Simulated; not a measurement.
## Run report: AlIn2N3, single-point calculation

The run: single-point calculation of AlIn2N3 (12 atoms in the cell). Method and program: DFT r2SCAN, scalar-relativistic, plane waves, PAW, no spin polarisation.

The structure derives from a Materials Project entry. Figures and captions count atoms from 1; the log counts them from 0 in places.

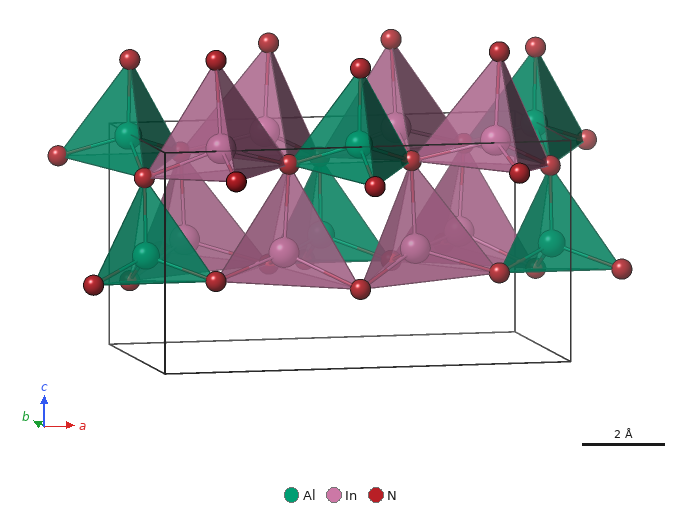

Figure 1. The input geometry (polyhedral view of the cell 2 times as large as that of the calculation, set on its symmetry axes, seen slightly off an axis; polyhedra are completed across the faces of the cell).

**Key numbers**

- outcome: converged
- space group (tolerance 0.01 Å): Cmc2₁ (36)
- electrons treated: 88
- free energy: −25844.0849 eV
- Fermi energy: 8.951 eV
- gap on the k-point mesh: 1.23 eV
- pressure: −4.33 GPa
- largest force (length of the vector): 0.094 eV/Å
- hardware: 2 threads of AMD EPYC (Zen 3), 32 GiB of memory available, shared host
- wall time: 22 s (CPU time 42 s)
- peak memory: 0.84 GiB

**Input**
```yaml
crystal:
  lattice:
    - [5.1481021059, -2.9628729689, 0.0]
    - [5.1481021059, 2.9628729689, 0.0]
    - [0.0, 0.0, 5.500038]
  atoms:
    - { symbol: Al, position: [0.341243, 0.658757, 0.989218] }
    - { symbol: Al, position: [0.658757, 0.341243, 0.489218] }
    - { symbol: In, position: [0.988295, 0.335413, 0.987121] }
    - { symbol: In, position: [0.664587, 0.011705, 0.987121] }
    - { symbol: In, position: [0.011705, 0.664587, 0.487121] }
    - { symbol: In, position: [0.335413, 0.988295, 0.487121] }
    - { symbol: "N", position: [0.968855, 0.332959, 0.385637] }
    - { symbol: "N", position: [0.667041, 0.031145, 0.385637] }
    - { symbol: "N", position: [0.031145, 0.667041, 0.885637] }
    - { symbol: "N", position: [0.332959, 0.968855, 0.885637] }
    - { symbol: "N", position: [0.368643, 0.631357, 0.337266] }
    - { symbol: "N", position: [0.631357, 0.368643, 0.837266] }
basis:
  ecutwfc: 500
kpoints:
  mp_grid: { grid: [4, 4, 4] }
hamiltonian:
  xc: r2scan
scf:
  occupations: { method: gaussian, width: 0.1 }
output:
  forces: true
  stress: true
  eigenvalues: true
```

Launched with:
```bash
dft run input.yaml --threads 2 --pin off --max-ram 5120MiB --backend cpu --events-out ev --progress --plain --runs-dir out
```

**What the program printed**
```
Engine: dft, x86_64-unknown-linux-gnu
Pseudopotentials: kind: paw
Pseudopotential: Al, paw, valence charge 3, recommended cutoff 500 eV (meta_gga), Al.paw
Pseudopotential: In, paw, valence charge 13, recommended cutoff 500 eV (meta_gga), In.paw
Pseudopotential: N, paw, valence charge 5, recommended cutoff 500 eV (meta_gga), N.paw
Functional definition: r2SCAN
  parameter k0 = 0.174
  parameter k1 = 0.065
  parameter a1 = 4.9479
  exchange = r2scan_x(k0 = k0, k1 = k1, a1 = a1)
  correlation = r2scan_c
Crystal: 12 atoms, lattice volume = 167.786 Å³
Basis set: ecut = 500 eV, 4257 PW (Γ), exchange–correlation on 180×180×180 points (64 copies of the dense FFT grid, shifted against one another)
Bands: 56, of which v1, the nominal top of the filled ones, is band 44 counted from 1 (43 counted from 0)
Symmetry: 4 space group operations
Space group: Cmc21 (ITA 36), of the structure as read, at distance tolerance 5.5e-5 Å
k-points: 21 of 64 (time reversal used)
Non-local potential: Al, projectors of the file, l = 0: 2, l = 1: 2, l = 2: 1
Non-local potential: In, projectors of the file, l = 0: 2, l = 1: 2, l = 2: 2, l = 3: 2
Non-local potential: N, projectors of the file, l = 0: 2, l = 1: 2, l = 2: 1
PAW form: soft (Blöchl's): semilocal exchange-correlation on the pseudo side does not see the compensation charge
PAW frozen core: Al, regenerated for the run's functional (the file was generated under x = pbe(κ = 0.804, μ = 0.2195149727645171), c = pbe(β = 0.06672455060314922))
PAW frozen core: In, regenerated for the run's functional (the file was generated under x = pbe(κ = 0.804, μ = 0.2195149727645171), c = pbe(β = 0.06672455060314922))
PAW frozen core: N, regenerated for the run's functional (the file was generated under x = pbe(κ = 0.804, μ = 0.2195149727645171), c = pbe(β = 0.06672455060314922))
PAW one-centre angular grid: Al, 302 points (default); XC on 160 Gauss nodes
PAW one-centre angular grid: In, 590 points (default); XC on 289 of its mesh's 2783 points in the sphere
PAW one-centre angular grid: N, 302 points (default); XC on 160 Gauss nodes
Initial density: superposition of atomic densities (neutral atoms: chi_scale 0, normalization atom), corrected by the library's trained network
Initial wavefunctions: pseudopotential atomic-orbital guess
Functional: x = r2scan, c = r2scan; τ floored in thin density (d = 2e-4 eV/Å³)
SCF iter   1: F=—  HF=-25843.864277 eV  |F-HF|=—  |Δ(HF+E_count)|=         —  Δρ=8.41e-3  dr2=7.47e-2  dr2_τ=5.25e-1  ethr=1.77e-3  ⟨swp⟩=7.6  Hψ=4847  notcnv=0  defer=18
preconditioner: auto → Resta (q_TF=auto, 2.450 Å⁻¹)  ε∞=4.0  [insulator: Δε(μ)=1.202 eV  Ē_g=15.493 eV  σ=0.100 eV  W_gap=1.00  n_scr=46 (ndim 8)  ℏωp=26.9 eV  f_vac=0.000  D(μ)=0.00/eV (n_scr^D=0)  ε∞_Penn≈4.0]
SCF iter   2: F=—  HF=-25844.088201 eV  |F-HF|=—  |Δ(HF+E_count)|=   2.24e-1  Δρ=4.88e-3  dr2=2.75e-2  dr2_τ=7.09e-4  ethr=8.49e-5  ⟨swp⟩=2.0  Hψ=2443  notcnv=0  defer=98
SCF iter   3: F=—  HF=-25844.085876 eV  |F-HF|=—  |Δ(HF+E_count)|=   2.32e-3  Δρ=1.84e-3  dr2=4.71e-3  dr2_τ=8.34e-4  ethr=3.13e-5  ⟨swp⟩=2.0  Hψ=1469  notcnv=0  defer=35
automatic band count: iteration 3 solves 53 bands in place of 56: the levels show a gap, and the empty bands left out lie too high to hold charge; the band table lists the bands solved (type scf.n_extra_bands for more)
SCF iter   4: F=—  HF=-25844.084865 eV  |F-HF|=—  |Δ(HF+E_count)|=   1.01e-3  Δρ=3.13e-4  dr2=1.52e-4  dr2_τ=5.47e-5  ethr=5.35e-6  ⟨swp⟩=2.0  Hψ=1519  notcnv=0  defer=35
SCF iter   5: F=—  HF=-25844.084912 eV  |F-HF|=—  |Δ(HF+E_count)|=   4.74e-5  Δρ=1.38e-4  dr2=3.39e-5  dr2_τ=3.62e-6  ethr=1.72e-7  ⟨swp⟩=2.0  Hψ=1503  notcnv=0  defer=35
SCF iter   6: F=—  HF=-25844.084853 eV  |F-HF|=—  |Δ(HF+E_count)|=   5.94e-5  Δρ=6.46e-5  dr2=6.58e-6  dr2_τ=1.08e-6  ethr=3.85e-8  ⟨swp⟩=2.0  Hψ=1929  notcnv=0  defer=35
SCF iter   7: F=-25844.084854 eV  HF=-25844.084854 eV  |F-HF|=9.86e-8  |Δ(HF+E_count)|=   1.29e-6  Δρ=9.00e-6  dr2=9.77e-8  dr2_τ=6.02e-9  ethr=1.14e-10  ⟨swp⟩=8.1  Hψ=5156  notcnv=0
SCF 1 converged in 7 iterations: F = -25844.084854 eV  dr2 = 9.77e-8
  greatest PAW one-centre occupation: 0.984 electrons in one spin orbital (limit 2), on the In atom at site 4 (counted from 0), in its partial waves of l = 2
SCF converged after 7 iterations
Free energy (F): -25844.084854 eV
Harris-Foulkes:  -25844.084854 eV  (|F-HF|=9.86e-8)
Internal energy: -25844.084854 eV  (E = F + TS)
E sigma→0 (E₀):  -25844.084854 eV
Fermi energy:    8.950513 eV
--- Per-component energies (eV) ---
  E_band       = -52.900473
  E_kinetic    = 1808.883406
  E_local      = -5825.262640  (includes V_loc(G=0)·N_el)
  E_nonlocal   = 1768.294176
  E_hartree    = 2261.341628
  E_xc         = -1232.673705
  E_vxc        = -992.678574  (∫ρ·V_xc dr)
  E_paw        = -18470.411141  (= ΣΔE_a)
  E_vpaw       = -1395.595977  (= ΣTr[D̂ρ^β])
  E_aug_tail   = 0.000135  (compensation charges beyond the density's cutoff)
  E_vtau       = 60.774967  (kinetic-family band-sum trace: ∫τ·v_τ [+ j·A + Jᵃ·Aᵃ] dr)
  E_ewald      = -6157.821293
  E_core_change = 3.564580  (= ΣΔE_core)
  E_smearing   = -0.000000  (= −TS)
  E_closure    = 0.000000  (closes the sum)
  Σ components = -25844.084854   (vs F -25844.084854, Δ=0.00e0)
--- Forces (eV/Å), atoms counted from 1 ---
  atom   1  Al    -0.00000000     0.00141009    -0.01481869
  atom   2  Al     0.00000000    -0.00141009    -0.01481869
  atom   3  In     0.00246929    -0.00297081    -0.00033647
  atom   4  In    -0.00246929    -0.00297081    -0.00033647
  atom   5  In    -0.00246929     0.00297081    -0.00033647
  atom   6  In     0.00246929     0.00297081    -0.00033647
  atom   7  N      0.05929060    -0.03416727    -0.02328877
  atom   8  N     -0.05929060    -0.03416727    -0.02328877
  atom   9  N     -0.05929060     0.03416727    -0.02328877
  atom  10  N      0.05929060     0.03416727    -0.02328877
  atom  11  N     -0.00000000     0.07129095     0.06192900
  atom  12  N      0.00000000    -0.07129095     0.06192900
  max |Σ_I F_I| component: 2.80e-4 eV/Å
--- Stress (GPa, compression-positive) ---
       -4.298245       0.000000       0.000000
        0.000000      -4.272135       0.000000
        0.000000       0.000000      -4.414828
  P = ⅓ Tr σ = -4.3284 GPa (-43.284 kbar)
--- Band table (eV; the first three rows and the last of 21) ---
  k-point 0: bands = ["-6.9109", "-6.7930", "-6.5942", "-6.5859", "-6.4222", "-6.2512", "-5.2209", "-5.1618", "-5.1241", "-5.0996", "-5.0908", "-5.0249", "-5.0184", "-4.9784", "-4.9759", "-4.9550", "-4.9452", "-4.9171", "-4.8767", "-4.8723", "-4.8043", "-3.8788", "-3.5161", "-3.2810", "-3.2253", "-3.2247", "2.7681", "3.7044", "3.8696", "4.0587", "4.2426", "4.5653", "4.6595", "5.8541", "5.8581", "6.1423", "6.2482", "6.3221", "6.3416", "7.7284", "7.7458", "8.2876", "8.3258", "8.3365", "9.5627", "12.2539", "13.7699", "14.1173", "14.8083", "14.9842", "15.9098", "16.0208", "16.2325"]
  k-point 1: bands = ["-6.8386", "-6.7619", "-6.5559", "-6.5504", "-6.3826", "-6.2705", "-5.1934", "-5.1493", "-5.1173", "-5.1103", "-5.0574", "-5.0217", "-5.0139", "-5.0137", "-4.9802", "-4.9604", "-4.9431", "-4.9196", "-4.8820", "-4.8496", "-4.8431", "-4.1159", "-3.5179", "-3.4344", "-3.2574", "-3.2566", "3.2766", "3.4477", "3.7074", "4.1131", "4.1197", "4.3763", "4.3959", "5.8442", "5.8496", "6.3211", "6.5122", "6.9664", "7.1144", "7.1484", "7.8506", "7.8848", "8.2194", "8.2247", "10.6594", "12.3030", "14.1937", "14.5179", "14.8155", "15.0678", "15.4274", "15.6741", "15.7815"]
  k-point 2: bands = ["-6.7468", "-6.7468", "-6.5143", "-6.5143", "-6.3153", "-6.3153", "-5.1440", "-5.1440", "-5.1374", "-5.1374", "-5.0366", "-5.0366", "-4.9874", "-4.9874", "-4.9594", "-4.9594", "-4.9197", "-4.9197", "-4.8567", "-4.8567", "-4.6946", "-4.6946", "-3.5104", "-3.5104", "-3.2892", "-3.2892", "3.1926", "3.1926", "3.8317", "3.8317", "5.0392", "5.0392", "5.0448", "5.0448", "5.1231", "5.1231", "7.0818", "7.0818", "7.6673", "7.6673", "8.0134", "8.0134", "8.1126", "8.1126", "11.8923", "11.8923", "14.7433", "14.7433", "14.8305", "14.8305", "15.3304", "15.3304", "15.4554"]
  k-point 20: bands = ["-6.7773", "-6.7773", "-6.4084", "-6.4084", "-6.3115", "-6.3115", "-5.1507", "-5.1507", "-5.0861", "-5.0861", "-5.0569", "-5.0569", "-5.0048", "-5.0048", "-4.9313", "-4.9313", "-4.8997", "-4.8997", "-4.8446", "-4.8446", "-4.2234", "-4.2234", "-4.0918", "-4.0918", "-3.5917", "-3.5917", "3.0665", "3.0665", "4.0648", "4.0648", "4.4981", "4.4981", "6.4329", "6.4329", "6.5423", "6.5423", "6.7856", "6.7856", "7.1235", "7.1235", "7.3338", "7.3338", "7.6473", "7.6473", "12.7951", "12.7951", "13.2462", "13.2462", "13.8122", "13.8122", "15.2306", "15.2306", "15.8072"]
```

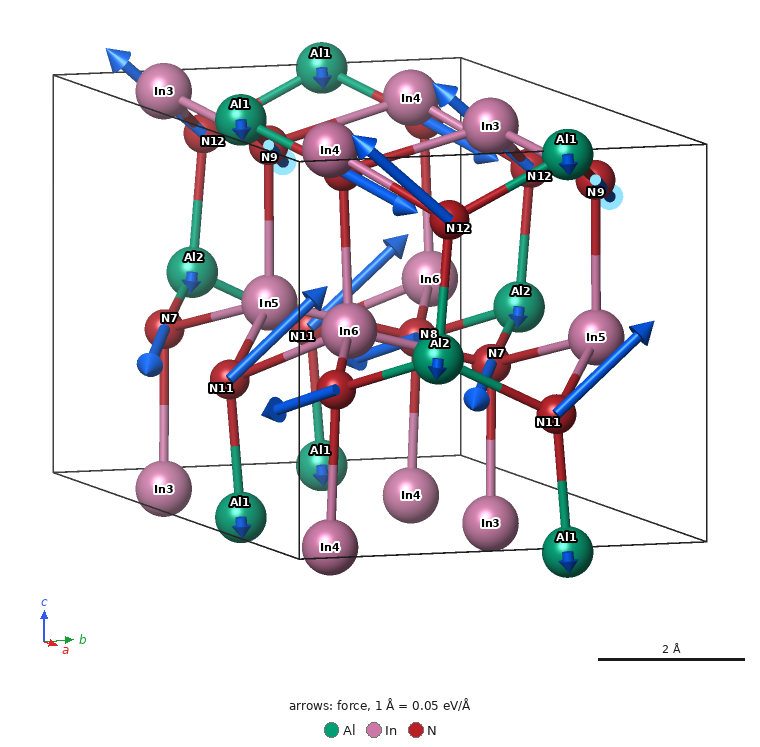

Figure 2. Forces on the atoms as blue arrows (ball-and-stick view of the cell 2 times as large as that of the calculation, set on its symmetry axes, seen slightly off an axis; atoms are numbered from 1 in the order of the input); the smallest are left out. The largest act on N11, N12 (0.09 eV/Å); N7, N8, N9, N10 (0.07 eV/Å). The geometry is not a stationary point of this energy.

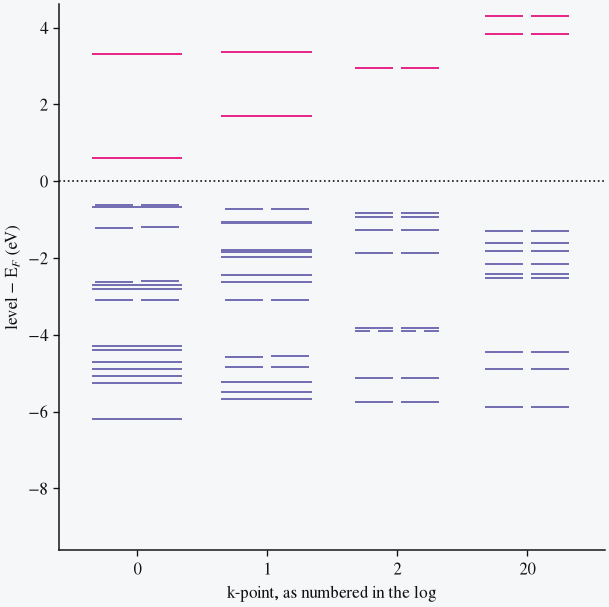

Figure 3. Kohn–Sham levels near the Fermi level (dotted) at the few k-points that the log prints; levels within 0.02 eV of each other stand side by side. Among these points the highest filled and lowest empty levels are 1.23 eV apart, which is the gap on the mesh.
